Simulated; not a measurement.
**Re: biaxial against axial strain**

The task, for Re: map the energy over biaxial and axial strain.

Computed with an electronic-structure code (DFT PBEsol, scalar-relativistic, plane waves, PAW, unless a step's input says otherwise).

### 1 The system as given

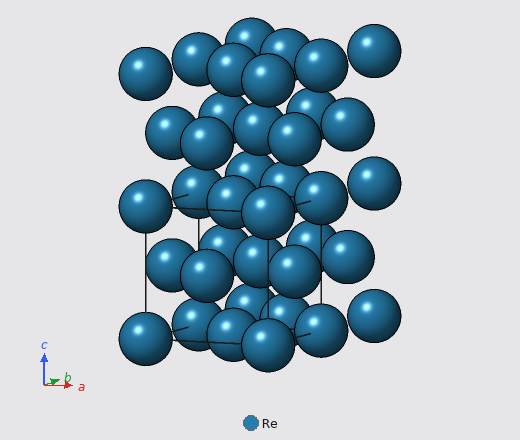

Start, viewed slightly off an axis; rhenium blue. 1×2×2 cells are drawn. Atoms on the faces are drawn again on the opposite ones. The cell drawn here is the conventional one.

As a file:

```cif
data_structure
_symmetry_space_group_name_H-M 'P 1'
_symmetry_Int_Tables_number 1
_cell_length_a 2.7931
_cell_length_b 2.7931
_cell_length_c 2.7931
_cell_angle_alpha 60.000
_cell_angle_beta 60.000
_cell_angle_gamma 60.000
_cell_volume 15.41
loop_
_atom_site_label
_atom_site_type_symbol
_atom_site_fract_x
_atom_site_fract_y
_atom_site_fract_z
_atom_site_occupancy
Re1 Re 0.00000 0.00000 0.00000 1
```

No relaxation comes first: the listed cell is the starting point.

### 2 Zero of energy

The reference gives a free energy of -10737.1370 eV, pressure -18.54 GPa, largest force 0.000 eV/Å and gap on the mesh none (metal). It was computed beforehand with the settings of the runs below.

### 3 Next: biaxial against axial strain

The cell is strained by p along both x and y and by q along z, with fractional coordinates fixed.

### 4 p = -0.050, q = -0.050

input.yaml reads:

```yaml
crystal:
  lattice:
    - [0.0, 1.87625, 1.87625]
    - [1.87625, 0.0, 1.87625]
    - [1.87625, 1.87625, 0.0]
  atoms:
    - { symbol: Re, position: [0.0, 0.0, 0.0] }
basis:
  ecutwfc: 420
kpoints:
  mp_grid: { grid: [20, 20, 20] }
hamiltonian:
  xc: pbesol
scf:
  occupations: { method: gaussian, width: 0.15 }
output:
  forces: true
  stress: true
  eigenvalues: true
```

Standard output, cut to the lines that bear on the results:

```text
Warning: RAYON_NUM_THREADS=1 ignored (pool sized by the plan → 1); use --threads N
[...]
Pseudopotentials: kind: paw
Pseudopotential: Re, paw, valence charge 15, recommended cutoff 420 eV (normal), Re.paw
Functional definition: PBEsol
[...]
Crystal: 1 atoms, lattice volume = 13.210 Å³
Basis set: ecut = 420 eV, 259 PW (Γ), exchange–correlation on 36×36×36 points (8 copies of the dense FFT grid, shifted against one another)
Bands: 12, of which v1, the nominal top of the filled ones, is band 8 counted from 1 (7 counted from 0)
Symmetry: 48 space group operations
Space group: Fm-3m (ITA 225), of the structure as read, at distance tolerance 2.4e-5 Å
k-points: 256 of 8000
[...]
SCF iter   1: F=—  HF=-10736.992778 eV  |F-HF|=—  |Δ(HF+E_count)|=         —  Δρ=6.31e-3  dr2=9.69e-4  ethr=1.77e-3  ⟨swp⟩=5.0  Hψ=15892  notcnv=0
[...]
SCF iter   6: F=-10736.993241 eV  HF=-10736.993241 eV  |F-HF|=9.09e-12  |Δ(HF+E_count)|=  5.58e-10  Δρ=6.49e-7  dr2=1.50e-11  ethr=4.55e-11  ⟨swp⟩=2.2  Hψ=10071  notcnv=0
[...]
SCF converged after 6 iterations
Free energy (F): -10736.993241 eV
[...]
E sigma→0 (E₀):  -10736.988826 eV
Entropy (-TS):   -0.008831 eV (-8.831 meV/atom)
Fermi energy:    27.279183 eV
[...]
--- Forces (eV/Å), atoms counted from 1 ---
  atom   1  Re     0.00000000     0.00000000     0.00000000
[...]
--- Stress (GPa, compression-positive) ---
       48.485550       0.000000       0.000000
        0.000000      48.485550       0.000000
       -0.000000       0.000000      48.485550
  P = ⅓ Tr σ = 48.4855 GPa (484.855 kbar)
--- Band table (eV; the first three rows and the last of 256) ---
  k-point 0: bands = ["-52.7267", "-13.8050", "-13.8050", "-13.8050", "16.3926", "25.0157", "25.0157", "25.0157", "28.7688", "28.7688", "40.2233", "46.3595"]
[...]
```

Wall time 3.5 s (1 thread of an Arm CPU, shared host); peak memory 0.3 GiB.

### 5 p = -0.050, q = 0.000

input.yaml, as its differences from that of step 4:

```diff
@@ -2,4 +2,4 @@
   lattice:
-    - [0.0, 1.87625, 1.87625]
-    - [1.87625, 0.0, 1.87625]
+    - [0.0, 1.87625, 1.975]
+    - [1.87625, 0.0, 1.975]
     - [1.87625, 1.87625, 0.0]
```

Standard output, cut to the lines that bear on the results:

```text
Warning: RAYON_NUM_THREADS=1 ignored (pool sized by the plan → 1); use --threads N
[...]
[... 3 set-up lines as earlier in the session ...]
[...]
Crystal: 1 atoms, lattice volume = 13.905 Å³
Basis set: ecut = 420 eV, 267 PW (Γ), exchange–correlation on 40×40×36 points (8 copies of the dense FFT grid, shifted against one another)
Bands: 12, of which v1, the nominal top of the filled ones, is band 8 counted from 1 (7 counted from 0)
Symmetry: 16 space group operations
Space group: I4/mmm (ITA 139), of the structure as read, at distance tolerance 2.4e-5 Å
k-points: 641 of 8000
[...]
SCF iter   1: F=—  HF=-10737.113672 eV  |F-HF|=—  |Δ(HF+E_count)|=         —  Δρ=6.80e-3  dr2=1.46e-3  ethr=1.77e-3  ⟨swp⟩=5.0  Hψ=39491  notcnv=0
[...]
SCF iter   6: F=-10737.114071 eV  HF=-10737.114071 eV  |F-HF|=9.09e-12  |Δ(HF+E_count)|=   1.68e-9  Δρ=1.48e-6  dr2=6.67e-11  ethr=1.52e-11  ⟨swp⟩=2.6  Hψ=24765  notcnv=0
[...]
SCF converged after 6 iterations
Free energy (F): -10737.114071 eV
[...]
E sigma→0 (E₀):  -10737.109349 eV
Entropy (-TS):   -0.009443 eV (-9.443 meV/atom)
Fermi energy:    25.734650 eV
[...]
--- Forces (eV/Å), atoms counted from 1 ---
  atom   1  Re    -0.00000000     0.00000000     0.00000000
[...]
--- Stress (GPa, compression-positive) ---
       27.962998       0.000000       0.000000
        0.000000      27.962998       0.000000
        0.000000       0.000000       9.115939
  P = ⅓ Tr σ = 21.6806 GPa (216.806 kbar)
--- Band table (eV; the first three rows and the last of 641) ---
  k-point 0: bands = ["-54.2894", "-15.4960", "-15.4519", "-15.4519", "15.1839", "23.1072", "23.9251", "23.9251", "26.4955", "27.6732", "38.7570", "43.3669"]
[...]
```

It took 9 s on 1 thread of an Arm CPU, shared host; peak memory 0.37 GiB.

### 6 Point p = -0.050, q = 0.050

input.yaml, as its differences from that of step 5:

```diff
@@ -2,4 +2,4 @@
   lattice:
-    - [0.0, 1.87625, 1.975]
-    - [1.87625, 0.0, 1.975]
+    - [0.0, 1.87625, 2.07375]
+    - [1.87625, 0.0, 2.07375]
     - [1.87625, 1.87625, 0.0]
```

Standard output, cut to the lines that bear on the results:

```text
Warning: RAYON_NUM_THREADS=1 ignored (pool sized by the plan → 1); use --threads N
[...]
[... 3 set-up lines as earlier in the session ...]
[...]
Crystal: 1 atoms, lattice volume = 14.601 Å³
Basis set: ecut = 420 eV, 291 PW (Γ), exchange–correlation on 40×40×36 points (8 copies of the dense FFT grid, shifted against one another)
Bands: 12, of which v1, the nominal top of the filled ones, is band 8 counted from 1 (7 counted from 0)
[... 2 set-up lines as earlier in the session ...]
k-points: 641 of 8000
[...]
SCF iter   1: F=—  HF=-10737.086554 eV  |F-HF|=—  |Δ(HF+E_count)|=         —  Δρ=7.85e-3  dr2=2.40e-3  ethr=1.77e-3  ⟨swp⟩=5.0  Hψ=39162  notcnv=0
[...]
SCF iter   6: F=-10737.086705 eV  HF=-10737.086705 eV  |F-HF|=1.55e-10  |Δ(HF+E_count)|=   1.42e-9  Δρ=3.24e-6  dr2=3.45e-10  ethr=1.02e-10  ⟨swp⟩=1.8  Hψ=24893  notcnv=0
[...]
SCF converged after 6 iterations
Free energy (F): -10737.086705 eV
[...]
E sigma→0 (E₀):  -10737.080957 eV
Entropy (-TS):   -0.011496 eV (-11.496 meV/atom)
Fermi energy:    24.351812 eV
[...]
--- Forces (eV/Å), atoms counted from 1 ---
  atom   1  Re    -0.00000000     0.00000000     0.00000000
[...]
--- Stress (GPa, compression-positive) ---
       12.440769       0.000000       0.000000
        0.000000      12.440769       0.000000
        0.000000       0.000000     -19.699218
  P = ⅓ Tr σ = 1.7274 GPa (17.274 kbar)
--- Band table (eV; the first three rows and the last of 641) ---
  k-point 0: bands = ["-55.7145", "-17.0338", "-16.9352", "-16.9352", "14.1061", "21.4129", "22.9574", "22.9574", "24.4183", "26.6208", "37.4884", "40.8474"]
[...]
```

Wall time 9.3 s (1 thread of an Arm CPU, shared host); peak memory 0.38 GiB.

### 7 At p = 0.000, q = -0.050

input.yaml, as its differences from that of step 6:

```diff
@@ -2,5 +2,5 @@
   lattice:
-    - [0.0, 1.87625, 2.07375]
-    - [1.87625, 0.0, 2.07375]
-    - [1.87625, 1.87625, 0.0]
+    - [0.0, 1.975, 1.87625]
+    - [1.975, 0.0, 1.87625]
+    - [1.975, 1.975, 0.0]
   atoms:
```

Standard output, cut to the lines that bear on the results:

```text
[...]
SCF converged after 6 iterations
Free energy (F): -10737.162780 eV
[...]
E sigma→0 (E₀):  -10737.157938 eV
Entropy (-TS):   -0.009684 eV (-9.684 meV/atom)
Fermi energy:    24.249122 eV
[...]
--- Forces (eV/Å), atoms counted from 1 ---
  atom   1  Re     0.00000000     0.00000000     0.00000000
[...]
--- Stress (GPa, compression-positive) ---
       -5.202793       0.000000       0.000000
        0.000000      -5.202793      -0.000000
        0.000000       0.000000       8.802214
  P = ⅓ Tr σ = -0.5345 GPa (-5.345 kbar)
--- Band table (eV; the first three rows and the last of 641) ---
  k-point 0: bands = ["-55.7927", "-17.0594", "-17.0594", "-17.0421", "14.0475", "22.0796", "22.0796", "22.8063", "25.0045", "25.9871", "37.2975", "42.2351"]
[...]
```

Run time: 9.3 s. Hardware: 1 thread of an Arm CPU, shared host; peak memory 0.38 GiB.

### 8 Point p = 0.000, q = 0.050

input.yaml, as its differences from that of step 7:

```diff
@@ -2,4 +2,4 @@
   lattice:
-    - [0.0, 1.975, 1.87625]
-    - [1.975, 0.0, 1.87625]
+    - [0.0, 1.975, 2.07375]
+    - [1.975, 0.0, 2.07375]
     - [1.975, 1.975, 0.0]
```

Standard output, cut to the lines that bear on the results:

```text
Warning: RAYON_NUM_THREADS=1 ignored (pool sized by the plan → 1); use --threads N
[...]
[... 3 set-up lines as earlier in the session ...]
[...]
Crystal: 1 atoms, lattice volume = 16.178 Å³
Basis set: ecut = 420 eV, 315 PW (Γ), exchange–correlation on 40×40×40 points (8 copies of the dense FFT grid, shifted against one another)
Bands: 12, of which v1, the nominal top of the filled ones, is band 8 counted from 1 (7 counted from 0)
[... 1 set-up line as earlier in the session ...]
Space group: I4/mmm (ITA 139), of the structure as read, at distance tolerance 2.5e-5 Å
k-points: 641 of 8000
[...]
SCF iter   1: F=—  HF=-10736.994376 eV  |F-HF|=—  |Δ(HF+E_count)|=         —  Δρ=6.82e-3  dr2=1.72e-3  ethr=1.77e-3  ⟨swp⟩=5.0  Hψ=38623  notcnv=0
[...]
SCF iter   6: F=-10736.994973 eV  HF=-10736.994973 eV  |F-HF|=2.62e-10  |Δ(HF+E_count)|=   3.39e-9  Δρ=2.65e-6  dr2=3.77e-10  ethr=1.29e-10  ⟨swp⟩=2.4  Hψ=25445  notcnv=0
[...]
SCF converged after 6 iterations
Free energy (F): -10736.994973 eV
[...]
E sigma→0 (E₀):  -10736.989687 eV
Entropy (-TS):   -0.010573 eV (-10.573 meV/atom)
Fermi energy:    21.542098 eV
[...]
--- Forces (eV/Å), atoms counted from 1 ---
  atom   1  Re     0.00000000     0.00000000     0.00000000
[...]
--- Stress (GPa, compression-positive) ---
      -27.341099       0.000000       0.000000
        0.000000     -27.341099      -0.000000
        0.000000      -0.000000     -39.516350
  P = ⅓ Tr σ = -31.3995 GPa (-313.995 kbar)
--- Band table (eV; the first three rows and the last of 641) ---
  k-point 0: bands = ["-58.5539", "-19.9610", "-19.9277", "-19.9277", "12.0244", "19.4392", "20.0918", "20.0918", "22.1653", "23.0595", "34.5886", "38.6710"]
[...]
```

Wall time 9.7 s (1 thread of an Arm CPU, shared host); peak memory 0.39 GiB.

### 9 At p = 0.050, q = -0.050

input.yaml, as its differences from that of step 8:

```diff
@@ -2,5 +2,5 @@
   lattice:
-    - [0.0, 1.975, 2.07375]
-    - [1.975, 0.0, 2.07375]
-    - [1.975, 1.975, 0.0]
+    - [0.0, 2.07375, 1.87625]
+    - [2.07375, 0.0, 1.87625]
+    - [2.07375, 2.07375, 0.0]
   atoms:
```

Standard output, cut to the lines that bear on the results:

```text
[...]
SCF converged after 6 iterations
Free energy (F): -10736.955689 eV
[...]
E sigma→0 (E₀):  -10736.950075 eV
Entropy (-TS):   -0.011228 eV (-11.228 meV/atom)
Fermi energy:    21.640419 eV
[...]
--- Forces (eV/Å), atoms counted from 1 ---
  atom   1  Re     0.00000000     0.00000000     0.00000000
[...]
--- Stress (GPa, compression-positive) ---
      -35.798812       0.000000       0.000000
        0.000000     -35.798812       0.000000
        0.000000       0.000000     -18.754996
  P = ⅓ Tr σ = -30.1175 GPa (-301.175 kbar)
--- Band table (eV; the first three rows and the last of 641) ---
  k-point 0: bands = ["-58.4843", "-19.8694", "-19.8694", "-19.8588", "12.0741", "19.5851", "19.5851", "20.8040", "21.8253", "23.3707", "34.7842", "38.6925"]
[...]
```

It took 9.7 s on 1 thread of an Arm CPU, shared host; peak memory 0.39 GiB.

### 10 Point p = 0.050, q = 0.000

input.yaml, as its differences from that of step 9:

```diff
@@ -2,4 +2,4 @@
   lattice:
-    - [0.0, 2.07375, 1.87625]
-    - [2.07375, 0.0, 1.87625]
+    - [0.0, 2.07375, 1.975]
+    - [2.07375, 0.0, 1.975]
     - [2.07375, 2.07375, 0.0]
```

Standard output, cut to the lines that bear on the results:

```text
[...]
SCF converged after 6 iterations
Free energy (F): -10736.810991 eV
[...]
E sigma→0 (E₀):  -10736.805250 eV
Entropy (-TS):   -0.011481 eV (-11.481 meV/atom)
Fermi energy:    20.305078 eV
[...]
--- Forces (eV/Å), atoms counted from 1 ---
  atom   1  Re     0.00000000     0.00000000    -0.00000000
[...]
--- Stress (GPa, compression-positive) ---
      -44.652630       0.000000      -0.000000
        0.000000     -44.652630      -0.000000
       -0.000000      -0.000000     -35.530593
  P = ⅓ Tr σ = -41.6120 GPa (-416.120 kbar)
--- Band table (eV; the first three rows and the last of 641) ---
  k-point 0: bands = ["-59.8213", "-21.2567", "-21.2567", "-21.2429", "11.1221", "18.5592", "18.5592", "19.1401", "20.9127", "21.6655", "33.3401", "37.6564"]
[...]
```

Wall time 11 s (1 thread of an Arm CPU, shared host); peak memory 0.39 GiB.

### 11 At p = 0.050, q = 0.050

input.yaml, as its differences from that of step 10:

```diff
@@ -2,4 +2,4 @@
   lattice:
-    - [0.0, 2.07375, 1.975]
-    - [2.07375, 0.0, 1.975]
+    - [0.0, 2.07375, 2.07375]
+    - [2.07375, 0.0, 2.07375]
     - [2.07375, 2.07375, 0.0]
```

Standard output, cut to the lines that bear on the results:

```text
Warning: RAYON_NUM_THREADS=1 ignored (pool sized by the plan → 1); use --threads N
[...]
[... 3 set-up lines as earlier in the session ...]
[...]
Crystal: 1 atoms, lattice volume = 17.836 Å³
Basis set: ecut = 420 eV, 339 PW (Γ), exchange–correlation on 40×40×40 points (8 copies of the dense FFT grid, shifted against one another)
Bands: 12, of which v1, the nominal top of the filled ones, is band 8 counted from 1 (7 counted from 0)
[... 1 set-up line as earlier in the session ...]
Space group: Fm-3m (ITA 225), of the structure as read, at distance tolerance 2.6e-5 Å
k-points: 256 of 8000
[...]
SCF iter   1: F=—  HF=-10736.583594 eV  |F-HF|=—  |Δ(HF+E_count)|=         —  Δρ=6.64e-3  dr2=1.74e-3  ethr=1.77e-3  ⟨swp⟩=5.0  Hψ=15635  notcnv=0
[...]
SCF iter   6: F=-10736.584182 eV  HF=-10736.584182 eV  |F-HF|=1.62e-9  |Δ(HF+E_count)|=   4.25e-9  Δρ=6.43e-6  dr2=2.69e-9  ethr=1.29e-10  ⟨swp⟩=2.7  Hψ=9858  notcnv=0
[...]
SCF converged after 6 iterations
Free energy (F): -10736.584182 eV
[...]
E sigma→0 (E₀):  -10736.578349 eV
Entropy (-TS):   -0.011667 eV (-11.667 meV/atom)
Fermi energy:    19.114304 eV
[...]
--- Forces (eV/Å), atoms counted from 1 ---
  atom   1  Re     0.00000000     0.00000000     0.00000000
[...]
--- Stress (GPa, compression-positive) ---
      -49.467917      -0.000000       0.000000
       -0.000000     -49.467917       0.000000
        0.000000      -0.000000     -49.467917
  P = ⅓ Tr σ = -49.4679 GPa (-494.679 kbar)
--- Band table (eV; the first three rows and the last of 256) ---
  k-point 0: bands = ["-61.0347", "-22.5045", "-22.5045", "-22.5045", "10.2696", "17.6610", "17.6610", "17.6610", "20.0470", "20.0470", "32.0955", "36.6650"]
[...]
```

It took 4.8 s on 1 thread of an Arm CPU, shared host; peak memory 0.32 GiB.

### 12 Point p = -0.050, q = -0.025

input.yaml, as its differences from that of step 11:

```diff
@@ -2,5 +2,5 @@
   lattice:
-    - [0.0, 2.07375, 2.07375]
-    - [2.07375, 0.0, 2.07375]
-    - [2.07375, 2.07375, 0.0]
+    - [0.0, 1.87625, 1.925625]
+    - [1.87625, 0.0, 1.925625]
+    - [1.87625, 1.87625, 0.0]
   atoms:
```

Standard output, cut to the lines that bear on the results:

```text
[...]
SCF converged after 6 iterations
Free energy (F): -10737.075016 eV
[...]
E sigma→0 (E₀):  -10737.070500 eV
Entropy (-TS):   -0.009032 eV (-9.032 meV/atom)
Fermi energy:    26.486533 eV
[...]
--- Forces (eV/Å), atoms counted from 1 ---
  atom   1  Re     0.00000000     0.00000000     0.00000000
[...]
--- Stress (GPa, compression-positive) ---
       37.424755       0.000000       0.000000
        0.000000      37.424755      -0.000000
        0.000000       0.000000      27.397570
  P = ⅓ Tr σ = 34.0824 GPa (340.824 kbar)
--- Band table (eV; the first three rows and the last of 641) ---
  k-point 0: bands = ["-53.5246", "-14.6691", "-14.6491", "-14.6491", "15.7705", "24.0334", "24.4535", "24.4535", "27.6101", "28.2163", "39.4625", "44.7955"]
[...]
```

It took 9.2 s on 1 thread of an Arm CPU, shared host; peak memory 0.37 GiB.

### 13 Point p = -0.050, q = 0.025

input.yaml, as its differences from that of step 12:

```diff
@@ -2,4 +2,4 @@
   lattice:
-    - [0.0, 1.87625, 1.925625]
-    - [1.87625, 0.0, 1.925625]
+    - [0.0, 1.87625, 2.024375]
+    - [1.87625, 0.0, 2.024375]
     - [1.87625, 1.87625, 0.0]
```

Standard output, cut to the lines that bear on the results:

```text
[...]
SCF converged after 6 iterations
Free energy (F): -10737.116311 eV
[...]
E sigma→0 (E₀):  -10737.111455 eV
Entropy (-TS):   -0.009710 eV (-9.710 meV/atom)
Fermi energy:    25.026114 eV
[...]
--- Forces (eV/Å), atoms counted from 1 ---
  atom   1  Re     0.00000000     0.00000000    -0.00000000
[...]
--- Stress (GPa, compression-positive) ---
       19.809265       0.000000       0.000000
        0.000000      19.809265       0.000000
        0.000000       0.000000      -6.796686
  P = ⅓ Tr σ = 10.9406 GPa (109.406 kbar)
--- Band table (eV; the first three rows and the last of 641) ---
  k-point 0: bands = ["-55.0193", "-16.2848", "-16.2131", "-16.2131", "14.6299", "22.2351", "23.4273", "23.4273", "25.4304", "27.1415", "38.1006", "42.0559"]
[...]
```

Wall time 9.2 s (1 thread of an Arm CPU, shared host); peak memory 0.38 GiB.

### 14 Results of the scan

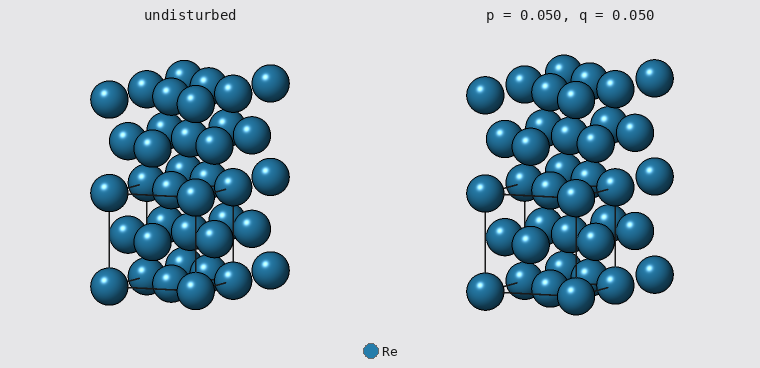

The undisturbed cell and the costliest point of the scan, at one scale, with neighbouring cells.

Energy above the undisturbed cell in meV/atom; points alike by symmetry are filled in, and a dash was not computed:

| p \ q | -0.050 | -0.025 | 0.000 | 0.025 | 0.050 |
| --- | --- | --- | --- | --- | --- |
| -0.050 | 143.8 | 62.0 | 22.9 | 20.7 | 50.3 |
| -0.025 | – | – | – | – | – |
| 0.000 | -25.8 | – | 0.0 | – | 142.0 |
| 0.025 | – | – | – | – | – |
| 0.050 | 181.3 | – | 326.0 | – | 552.8 |

Pressure in GPa:

| p \ q | -0.050 | -0.025 | 0.000 | 0.025 | 0.050 |
| --- | --- | --- | --- | --- | --- |
| -0.050 | 48.5 | 34.1 | 21.7 | 10.9 | 1.7 |
| -0.025 | – | – | – | – | – |
| 0.000 | -0.5 | – | -18.5 | – | -31.4 |
| 0.025 | – | – | – | – | – |
| 0.050 | -30.1 | – | -41.6 | – | -49.5 |

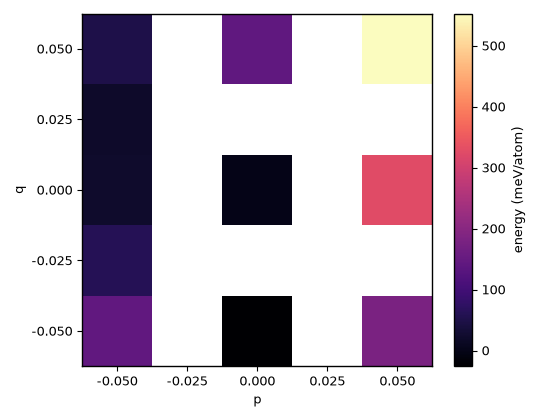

The energy map; blank cells were not computed.

### 15 Summary of results

| quantity | value |
| --- | --- |
| highest point | 552.8 meV/atom at (p, q) = (0.050, 0.050) |
| lowest point away from the origin | -25.8 meV/atom at (0.000, -0.050) |

Of the points run, the lowest is (0.000, -0.050), 25.8 meV/atom below the undisturbed cell, which was taken as given and not relaxed at this level. At |p| = |q| = 0.050, points where p and q have the same sign cost 348.3 meV/atom on average, those of opposite sign 115.8: stretching in the plane is cheaper with a contraction along z. Spin-orbit coupling is left out for Re.
